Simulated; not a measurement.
# Ca3MgP2: a trial structure relaxed, part 3 of 4

Where does this trial cell of Ca3MgP2 go when cell and atoms are let free?

DFT PBE, scalar-relativistic, plane waves, PAW.

## 4. Relaxation on the finer mesh

The end of the coarse run is made exact in the group found at a tolerance of 0.06 Å and reduced to its primitive cell.

Input file input.yaml:

```yaml
crystal:
  lattice:
    - [3.6369316199, 2.0997834498, 3.559290114]
    - [-3.6369316199, 2.0997834498, 3.559290114]
    - [0.0, -4.1995668996, 3.559290114]
  atoms:
    - { symbol: Ca, position: [0.2202076738, 0.7797923262, 0.5] }
    - { symbol: Ca, position: [0.5, 0.2202076738, 0.7797923262] }
    - { symbol: Ca, position: [0.7797923262, 0.5, 0.2202076738] }
    - { symbol: Mg, position: [0.0, 0.0, 0.0] }
    - { symbol: P, position: [0.2982629945, 0.2982629945, 0.2982629945] }
    - { symbol: P, position: [0.7017370055, 0.7017370055, 0.7017370055] }
basis:
  ecutwfc: 420
kpoints:
  mp_grid: { grid: [6, 6, 6] }
hamiltonian:
  xc: pbe
scf:
  occupations: { method: gaussian, width: 0.02 }
output:
  forces: true
  stress: true
  eigenvalues: true
  write_density: true
  write_potential: true
  elf: true
  volumetric_format: npy
relax:
  adjacent_minimum: "off"
  f_tol: 0.01
  max_steps: 80
  cell: { stress_tol: 0.05 }
```

On the command line:

```sh
$ dft run input.yaml --threads 1 --pin off --max-ram 2560MiB --backend cpu --events-out ev --progress --plain --runs-dir out
```

Log:

```text
Warning: RAYON_NUM_THREADS=1 ignored (pool sized by the plan → 1); use --threads N
Engine: dft, aarch64-unknown-linux-gnu
Pseudopotentials: kind: paw
Pseudopotential: Ca, paw, valence charge 10, recommended cutoff 420 eV (normal), Ca.paw
Pseudopotential: Mg, paw, valence charge 10, recommended cutoff 420 eV (normal), Mg.paw
Pseudopotential: P, paw, valence charge 5, recommended cutoff 420 eV (normal), P.paw
Functional definition: PBE
  parameter kappa = 0.804
  parameter beta = 0.06672455060314922
  exchange = pbe_x(kappa = kappa, mu = beta*pi^2/3)
  correlation = pbe_c(beta = beta)
Crystal: 6 atoms, lattice volume = 163.089 Å³
Basis set: ecut = 420 eV, 3161 PW (Γ), exchange–correlation on 80×80×80 points (8 copies of the dense FFT grid, shifted against one another)
Bands: 31, of which v1, the nominal top of the filled ones, is band 25 counted from 1 (24 counted from 0)
Symmetry: 6 space group operations
Space group: R32 (ITA 155), of the structure as read, at distance tolerance 5.5e-5 Å
k-points: 32 of 216 (time reversal used)
Non-local potential: Ca, projectors of the file, l = 0: 3, l = 1: 2, l = 2: 2
Non-local potential: Mg, projectors of the file, l = 0: 3, l = 1: 2, l = 2: 1
Non-local potential: P, projectors of the file, l = 0: 2, l = 1: 2, l = 2: 2
PAW form: soft (Blöchl's): semilocal exchange-correlation on the pseudo side does not see the compensation charge
PAW one-centre angular grid: Ca, 110 points (default); XC on 64 Gauss nodes
PAW one-centre angular grid: Mg, 110 points (default); XC on 64 Gauss nodes
PAW one-centre angular grid: P, 110 points (default); XC on 64 Gauss nodes
Initial density: superposition of atomic densities (neutral atoms: chi_scale 0, normalization atom), corrected by the library's trained network
Initial wavefunctions: pseudopotential atomic-orbital guess
Functional: x = pbe(κ = 0.804, μ = 0.2195149727645171), c = pbe(β = 0.06672455060314922)
SCF iter   1: F=—  HF=-8889.348775 eV  |F-HF|=—  |Δ(HF+E_count)|=         —  Δρ=3.47e-3  dr2=5.43e-2  ethr=1.77e-3  ⟨swp⟩=13.1  Hψ=6538  notcnv=0
preconditioner: auto → Resta (q_TF=auto, 2.240 Å⁻¹)  ε∞=6.5  [insulator: Δε(μ)=0.531 eV  Ē_g=5.252 eV  σ=0.020 eV  W_gap=1.00  n_scr=26 (ndim 8)  ℏωp=12.3 eV  f_vac=0.000  D(μ)=0.00/eV (n_scr^D=0)  ε∞_Penn≈6.5]
SCF iter   2: F=—  HF=-8889.337586 eV  |F-HF|=—  |Δ(HF+E_count)|=   1.12e-2  Δρ=1.74e-3  dr2=1.22e-2  ethr=1.09e-4  ⟨swp⟩=2.7  Hψ=1670  notcnv=0  defer=34
SCF iter   3: F=—  HF=-8889.334981 eV  |F-HF|=—  |Δ(HF+E_count)|=   2.60e-3  Δρ=6.48e-4  dr2=1.78e-3  ethr=2.43e-5  ⟨swp⟩=2.2  Hψ=1318  notcnv=0  defer=34
SCF iter   4: F=—  HF=-8889.334746 eV  |F-HF|=—  |Δ(HF+E_count)|=   2.35e-4  Δρ=1.65e-4  dr2=6.57e-5  ethr=3.57e-6  ⟨swp⟩=2.0  Hψ=1246  notcnv=0  defer=34
SCF iter   5: F=—  HF=-8889.334754 eV  |F-HF|=—  |Δ(HF+E_count)|=   7.32e-6  Δρ=4.39e-5  dr2=5.10e-6  ethr=1.31e-7  ⟨swp⟩=2.3  Hψ=1739  notcnv=0  defer=34
SCF iter   6: F=—  HF=-8889.334755 eV  |F-HF|=—  |Δ(HF+E_count)|=   1.76e-6  Δρ=1.25e-5  dr2=3.43e-7  ethr=1.02e-8  ⟨swp⟩=2.0  Hψ=1758  notcnv=0  defer=34
SCF iter   7: F=-8889.334755 eV  HF=-8889.334755 eV  |F-HF|=4.47e-9  |Δ(HF+E_count)|=   5.46e-8  Δρ=3.50e-6  dr2=3.07e-8  ethr=2.00e-10  ⟨swp⟩=16.6  Hψ=7800  notcnv=0
SCF 1 converged in 7 iterations: F = -8889.334755 eV  dr2 = 3.07e-8
relax step   1: F+E_penalty+E_count = -8889.33475535 eV  Δ(F+E_penalty+E_count) = +0.000e0 eV  max|allowed force component| = 1.404e-2 eV/Å  Δτ_max = 0.0000 Å  P = +0.067 GPa  Ω = 163.089 Å³  (7 SCF iters, dr2 threshold 1.00e-7 eV, accepted)
Crystal: 6 atoms, lattice volume = 163.499 Å³
Basis set: ecut = 420 eV, 3197 PW (Γ), exchange–correlation on 80×80×80 points (8 copies of the dense FFT grid, shifted against one another)
Initial density: handed on by an earlier stage of this run
Initial wavefunctions: those handed on with the density
iter 1 solved again at ethr=1.67e-7 eV; its pass at ethr=3.10e-3 eV (dr2=8.35e-5 eV) is discarded
SCF iter   1: F=—  HF=-8889.334846 eV  |F-HF|=—  |Δ(HF+E_count)|=         —  Δρ=2.34e-4  dr2=9.67e-5  ethr=1.67e-7  ⟨swp⟩=3.2  Hψ=6632  notcnv=0
preconditioner: auto → Resta (q_TF=auto, 2.239 Å⁻¹)  ε∞=6.6  [insulator: Δε(μ)=0.464 eV  Ē_g=5.192 eV  σ=0.020 eV  W_gap=1.00  n_scr=26 (ndim 8)  ℏωp=12.3 eV  f_vac=0.000  D(μ)=0.00/eV (n_scr^D=0)  ε∞_Penn≈6.6]
SCF iter   2: F=—  HF=-8889.334821 eV  |F-HF|=—  |Δ(HF+E_count)|=   2.48e-5  Δρ=1.25e-4  dr2=2.24e-5  ethr=1.67e-7  ⟨swp⟩=2.5  Hψ=1462  notcnv=0
SCF iter   3: F=—  HF=-8889.334826 eV  |F-HF|=—  |Δ(HF+E_count)|=   4.82e-6  Δρ=2.88e-5  dr2=1.51e-6  ethr=4.47e-8  ⟨swp⟩=2.0  Hψ=1234  notcnv=0
SCF iter   4: F=—  HF=-8889.334826 eV  |F-HF|=—  |Δ(HF+E_count)|=   8.31e-7  Δρ=5.23e-6  dr2=9.50e-8  ethr=3.03e-9  ⟨swp⟩=2.4  Hψ=1664  notcnv=0
SCF iter   5: F=-8889.334826 eV  HF=-8889.334826 eV  |F-HF|=1.74e-9  |Δ(HF+E_count)|=   2.88e-8  Δρ=1.40e-6  dr2=5.70e-9  ethr=6.78e-11  ⟨swp⟩=11.0  Hψ=6854  notcnv=0
SCF 2 converged in 5 iterations: F = -8889.334826 eV  dr2 = 5.70e-9
relax step   2: F+E_penalty+E_count = -8889.33482648 eV  Δ(F+E_penalty+E_count) = -7.113e-5 eV  max|allowed force component| = 1.959e-2 eV/Å  Δτ_max = 0.0053 Å  P = +0.002 GPa  Ω = 163.499 Å³  energy of the carried Pulay correction = -2.022e-5 eV  (5 SCF iters, dr2 threshold 3.39e-8 eV, accepted)
Crystal: 6 atoms, lattice volume = 163.507 Å³
iter 1 solved again at ethr=9.97e-8 eV; its pass at ethr=3.10e-3 eV (dr2=4.98e-5 eV) is discarded
SCF iter   1: F=—  HF=-8889.335006 eV  |F-HF|=—  |Δ(HF+E_count)|=         —  Δρ=1.73e-4  dr2=8.22e-5  ethr=9.97e-8  ⟨swp⟩=3.0  Hψ=6806  notcnv=0
preconditioner: auto → Resta (q_TF=auto, 2.239 Å⁻¹)  ε∞=6.6  [insulator: Δε(μ)=0.468 eV  Ē_g=5.192 eV  σ=0.020 eV  W_gap=1.00  n_scr=26 (ndim 8)  ℏωp=12.3 eV  f_vac=0.000  D(μ)=0.00/eV (n_scr^D=0)  ε∞_Penn≈6.6]
SCF iter   2: F=—  HF=-8889.334976 eV  |F-HF|=—  |Δ(HF+E_count)|=   2.92e-5  Δρ=8.72e-5  dr2=1.60e-5  ethr=9.97e-8  ⟨swp⟩=2.0  Hψ=1394  notcnv=0
SCF iter   3: F=—  HF=-8889.334974 eV  |F-HF|=—  |Δ(HF+E_count)|=   2.95e-6  Δρ=1.66e-5  dr2=3.97e-7  ethr=3.19e-8  ⟨swp⟩=2.4  Hψ=1508  notcnv=0
SCF iter   4: F=-8889.334974 eV  HF=-8889.334974 eV  |F-HF|=7.65e-9  |Δ(HF+E_count)|=   1.48e-7  Δρ=2.99e-6  dr2=2.36e-8  ethr=4.80e-11  ⟨swp⟩=10.0  Hψ=7545  notcnv=0
SCF 3 converged in 4 iterations: F = -8889.334974 eV  dr2 = 2.36e-8
relax step   3: F+E_penalty+E_count = -8889.33497368 eV  Δ(F+E_penalty+E_count) = -1.472e-4 eV  max|allowed force component| = 1.237e-3 eV/Å  Δτ_max = 0.0034 Å  P = -0.009 GPa  Ω = 163.507 Å³  energy of the carried Pulay correction = -2.063e-5 eV  (4 SCF iters, dr2 threshold 2.40e-8 eV, accepted)
Initial wavefunctions: pseudopotential atomic-orbital guess (no wavefunctions were taken with the density)
iter 1 solved again at ethr=5.00e-7 eV; its pass at ethr=3.10e-3 eV (dr2=2.50e-4 eV) is discarded
SCF iter   1: F=—  HF=-8889.335007 eV  |F-HF|=—  |Δ(HF+E_count)|=         —  Δρ=9.79e-6  dr2=2.77e-8  ethr=5.00e-7  ⟨swp⟩=3.4  Hψ=9030  notcnv=0
eigensolver tolerance schedule: the retry pair's looser diagonalisation over-reported the residual by 9024.09 of it (diagonalisation noise at an unbounded share of the residual, at the tolerance the schedule requests for it); recorded, not acted on — ethr = c·dr2/N_el stays at c = 1.0e-1
SCF iter   2: F=—  HF=-8889.334995 eV  |F-HF|=—  |Δ(HF+E_count)|=   1.25e-5  Δρ=5.23e-6  dr2=1.51e-8  ethr=5.54e-11  ⟨swp⟩=4.0  Hψ=2444  notcnv=0
SCF iter   3: F=—  HF=-8889.334995 eV  |F-HF|=—  |Δ(HF+E_count)|=   5.41e-7  Δρ=1.62e-6  dr2=3.42e-9  ethr=3.02e-11  ⟨swp⟩=2.0  Hψ=1212  notcnv=0
SCF iter   4: F=—  HF=-8889.334995 eV  |F-HF|=—  |Δ(HF+E_count)|=   3.56e-8  Δρ=5.93e-7  dr2=5.97e-10  ethr=6.84e-12  ⟨swp⟩=2.0  Hψ=1277  notcnv=0
SCF iter   5: F=—  HF=-8889.334995 eV  |F-HF|=—  |Δ(HF+E_count)|=   2.64e-9  Δρ=2.36e-7  dr2=1.24e-10  ethr=1.19e-12  ⟨swp⟩=2.0  Hψ=1200  notcnv=0
SCF iter   6: F=-8889.334995 eV  HF=-8889.334995 eV  |F-HF|=5.46e-12  |Δ(HF+E_count)|=  2.91e-11  Δρ=7.80e-8  dr2=1.19e-11  ethr=1.00e-12  ⟨swp⟩=7.9  Hψ=4977  notcnv=0
SCF 4 converged in 6 iterations: F = -8889.334995 eV  dr2 = 1.19e-11
relax step   4: F+E_penalty+E_count = -8889.33499550 eV  Δ(F+E_penalty+E_count) = -2.182e-5 eV  max|allowed force component| = 1.297e-3 eV/Å  Δτ_max = 0.0000 Å  P = -0.008 GPa  Ω = 163.507 Å³  stress off target by 1.99e-2 GPa  SCF on the basis re-selected at this cell (its energy is not comparable with the rows above)  (6 SCF iters)
basis re-selected at this cell: Δ(F+E_penalty+E_count) = -2.182e-5 eV, ΔP = +0.000 GPa vs the last step (what re-selecting the basis moved, of the pressure what is left beyond the Pulay correction that the steps carried, after the strain that the cell walked since its last selection, with what the two solves' SCF thresholds leave and, on support functions, any second-order correction that the steps lacked; it is no measure of the basis error at this ecutwfc). This SCF's stress stands 1.99e-2 GPa from its target on what of the cell is left free (relax.cell.stress_tol is 5.00e-2 GPa) and its largest allowed force component is 1.30e-3 eV/Å (relax.f_tol is 1.00e-2 eV/Å): within both
SCF converged after 6 iterations
Free energy (F): -8889.334995 eV
Harris-Foulkes:  -8889.334995 eV  (|F-HF|=5.46e-12)
Internal energy: -8889.334995 eV  (E = F + TS)
E sigma→0 (E₀):  -8889.334995 eV
Fermi energy:    6.307860 eV
--- Per-component energies (eV) ---
  E_band       = -812.342956
  E_kinetic    = 1047.071269
  E_local      = -4249.299667  (includes V_loc(G=0)·N_el)
  E_nonlocal   = 355.561552
  E_hartree    = 1471.781113
  E_xc         = -562.709081
  E_vxc        = -671.202926  (∫ρ·V_xc dr)
  E_paw        = -4006.734430  (= ΣΔE_a)
  E_vpaw       = -238.035416  (= ΣTr[D̂ρ^β])
  E_aug_tail   = -0.000015  (compensation charges beyond the density's cutoff)
  E_ewald      = -2945.005737
  E_smearing   = -0.000000  (= −TS)
  E_closure    = -0.000000  (closes the sum)
  Σ components = -8889.334995   (vs F -8889.334995, Δ=0.00e0)
--- Forces (eV/Å), atoms counted from 1 ---
  atom   1  Ca     0.00129655     0.00000000    -0.00000000
  atom   2  Ca    -0.00064827     0.00112284    -0.00000000
  atom   3  Ca    -0.00064827    -0.00112284     0.00000000
  atom   4  Mg     0.00000000     0.00000000     0.00000000
  atom   5  P     -0.00000000    -0.00000000     0.00006634
  atom   6  P     -0.00000000     0.00000000    -0.00006634
  max |Σ_I F_I| component: 1.10e-16 eV/Å
--- Stress (GPa, compression-positive) ---
       -0.002767      -0.000000      -0.000000
        0.000000      -0.002767       0.000000
       -0.000000       0.000000      -0.019865
  P = ⅓ Tr σ = -0.0085 GPa (-0.085 kbar)
--- Band table (eV; the first three rows and the last of 32) ---
  k-point 0: bands = ["-70.1851", "-36.9625", "-36.9625", "-36.9202", "-34.9523", "-34.9282", "-34.9282", "-16.0873", "-16.0873", "-16.0406", "-16.0405", "-15.9573", "-15.9573", "-15.8930", "-15.8930", "-15.8379", "-3.3881", "-2.6972", "3.1002", "4.0123", "4.0123", "4.3790", "4.7515", "4.7515", "4.8393", "6.7667", "6.7667", "7.5300", "8.4373", "8.4373", "9.2141"]
  k-point 1: bands = ["-70.1851", "-36.9625", "-36.9625", "-36.9202", "-34.9513", "-34.9306", "-34.9267", "-16.0934", "-16.0827", "-16.0465", "-16.0368", "-15.9684", "-15.9403", "-15.9003", "-15.8867", "-15.8415", "-3.3244", "-2.7145", "2.9685", "3.9308", "3.9861", "4.1737", "4.6276", "4.7906", "5.4353", "6.6289", "6.8352", "7.5427", "8.2748", "8.4398", "9.0689"]
  k-point 2: bands = ["-70.1851", "-36.9626", "-36.9625", "-36.9202", "-34.9490", "-34.9336", "-34.9259", "-16.0979", "-16.0825", "-16.0485", "-16.0376", "-15.9732", "-15.9244", "-15.9074", "-15.8784", "-15.8513", "-3.1659", "-2.7788", "2.6672", "3.7496", "3.9828", "4.2391", "4.5037", "4.8725", "5.9573", "6.5797", "7.0054", "7.4775", "8.0242", "8.3212", "8.7658"]
  k-point 31: bands = ["-70.1851", "-36.9626", "-36.9626", "-36.9203", "-34.9388", "-34.9347", "-34.9347", "-16.0938", "-16.0853", "-16.0853", "-16.0551", "-15.9721", "-15.8996", "-15.8996", "-15.8647", "-15.8647", "-2.7916", "-2.6885", "2.7989", "3.1324", "3.7314", "3.7314", "4.2107", "4.2107", "5.6036", "7.3243", "7.3243", "8.2464", "8.5077", "8.5077", "9.0010"]
--- Relaxed structure (3 steps of the walk, 3 accepted, 1 SCFs on fresh bases) ---
  F+E_penalty+E_count = -8889.33499550 eV   max|allowed force component| = 1.297e-3 eV/Å   (the final SCF, on the basis selected at the relaxed cell)
  cell:  # Å, volume = 163.5069 Å³
    - [3.642771977205501, 2.103155381636021, 3.5569799434471503]
    - [-3.642771977205501, 2.103155381636021, 3.5569799434471503]
    - [-6.273344210461986e-35, -4.206310763272042, 3.5569799434471503]
  atoms:
    - { symbol: Ca, position: [0.22019266365041207, 0.7798073363495881, 0.49999999999999994] }
    - { symbol: Ca, position: [0.5, 0.220192663650412, 0.7798073363495881] }
    - { symbol: Ca, position: [0.779807336349588, 0.5, 0.220192663650412] }
    - { symbol: Mg, position: [5.737111037148603e-21, 5.737111037149416e-21, -1.147422207429801e-20] }
    - { symbol: P, position: [0.2985056122004236, 0.2985056122004236, 0.2985056122004236] }
    - { symbol: P, position: [0.7014943877995764, 0.7014943877995764, 0.7014943877995764] }
```

Wall time 68 s (1 thread of Arm Neoverse V2, shared host); peak memory 0.42 GiB.

Relaxation path:

| step | E - E(step 1) (eV/cell) | largest force component (eV/Å) | pressure (GPa) | volume (Å³) |
| --- | --- | --- | --- | --- |
| 1 | 0.0000 | 0.0140 | 0.07 | 163.09 |
| 2 | -0.0001 | 0.0196 | 0.00 | 163.50 |
| 3 | -0.0002 | 0.0012 | -0.01 | 163.51 |
| 4 | -0.0002 | 0.0013 | -0.01 | 163.51 |

Step 1 is the start. Step 4 repeats the geometry before it on a plane-wave basis chosen anew for that cell, so its energy need not be comparable with the rows above.

Lengths and angles in the start's conventional setting:

|  | before | after | change |
| --- | --- | --- | --- |
| a (Å) | 7.274 | 7.286 | +0.2 % |
| b (Å) | 7.274 | 7.286 | +0.2 % |
| c (Å) | 10.678 | 10.671 | -0.1 % |
| volume (Å³/atom) | 27.18 | 27.25 | +0.3 % |
| shortest distance (Å) | 2.963 | 2.963 | 0.0 % |
| space group (0.01 Å) | R32 | R32 | same |

The run keeps the 6 symmetry operations of the start, so it could not have lowered the symmetry.

The maps below are laid out on this run's own conventional cell (a, b, c = 7.286, 7.286, 10.671 Å).

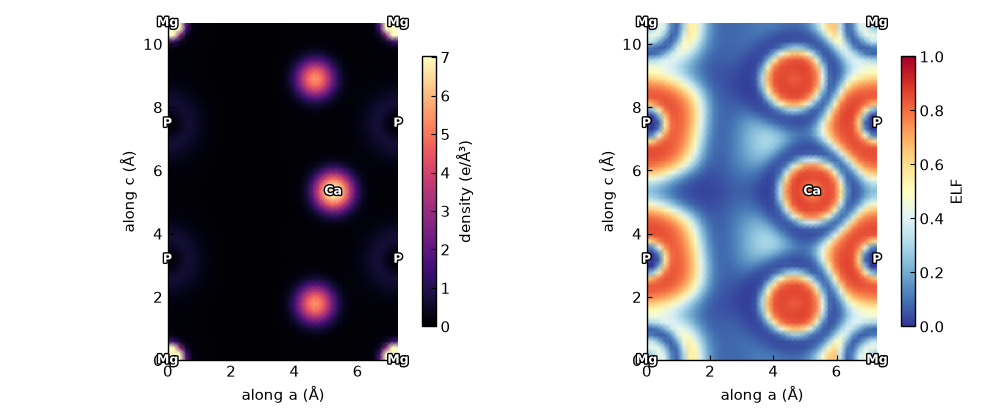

Density (left) and ELF (right) in a lattice plane of the grid's cell (edges 7.29 and 10.67 Å, at 0.000 of the third edge), which holds Ca and Mg and P. Only atoms in the plane are labelled; the density scale stops at 7.02 e/Å³. Both are smooth fields of the valence electrons: close to the nuclei they are not physical.

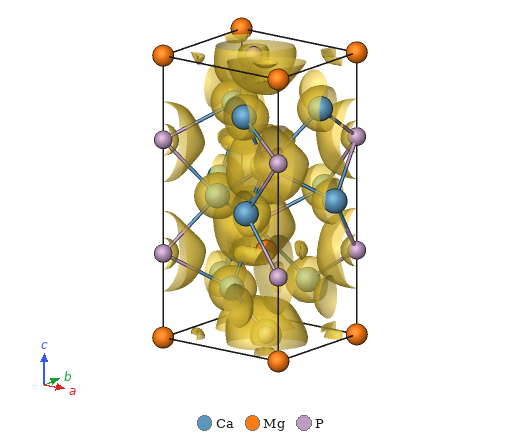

Surface of ELF = 0.62, drawn in one cell.

Outside the cores ELF peaks at 0.87 in the shell around P, 1.0 Å from P; 0.68 beside Mg, off the lines to its neighbours, 1.4 Å from Mg.

[end of part 3 of 4]
